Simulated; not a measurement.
# Density of states and valence spectrum of NaScSe₂

NaScSe₂ in the trigonal space group R3̄m, with a = 3.919 Å and c = 20.708 Å. Computed with PBE and spin–orbit coupling (a plane-wave cutoff of 420 eV and 8 × 8 × 8 k-points); the density of states was taken on 14 × 14 × 14 k-points. Each shell's density of states is weighted with its atomic cross section and its angular factor (unpolarised light, analyser at 90°) and broadened (Gaussian of 0.3 eV, Lorentzian of 0.1 eV growing by 0.03 eV per eV of depth).

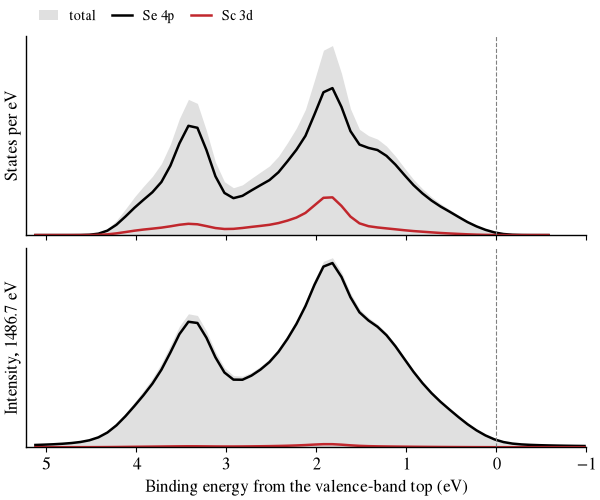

Of the filled states in the plot 81 % are Se 4p, but they give 96 % of the intensity that these states yield at 1486.7 eV, since their cross section per electron is the larger one. In the plot the spectrum peaks at 1.8 eV (Se 4p, 97 %) and 3.4 eV (Se 4p, 94 %). Another strong line lies outside the plot: Se 4s at 11.8 eV.

The levels are Kohn–Sham ones, so measured peaks can lie elsewhere, and satellites and background are missing.

Run time: 7.7 min on 2 threads of Arm Neoverse V1, shared host (SCF, bands and DOS, PBE, spin-orbit, NaScSe2, 4 atoms, k-mesh 8×8×8, cutoff 420 eV, dense mesh 14×14×14).
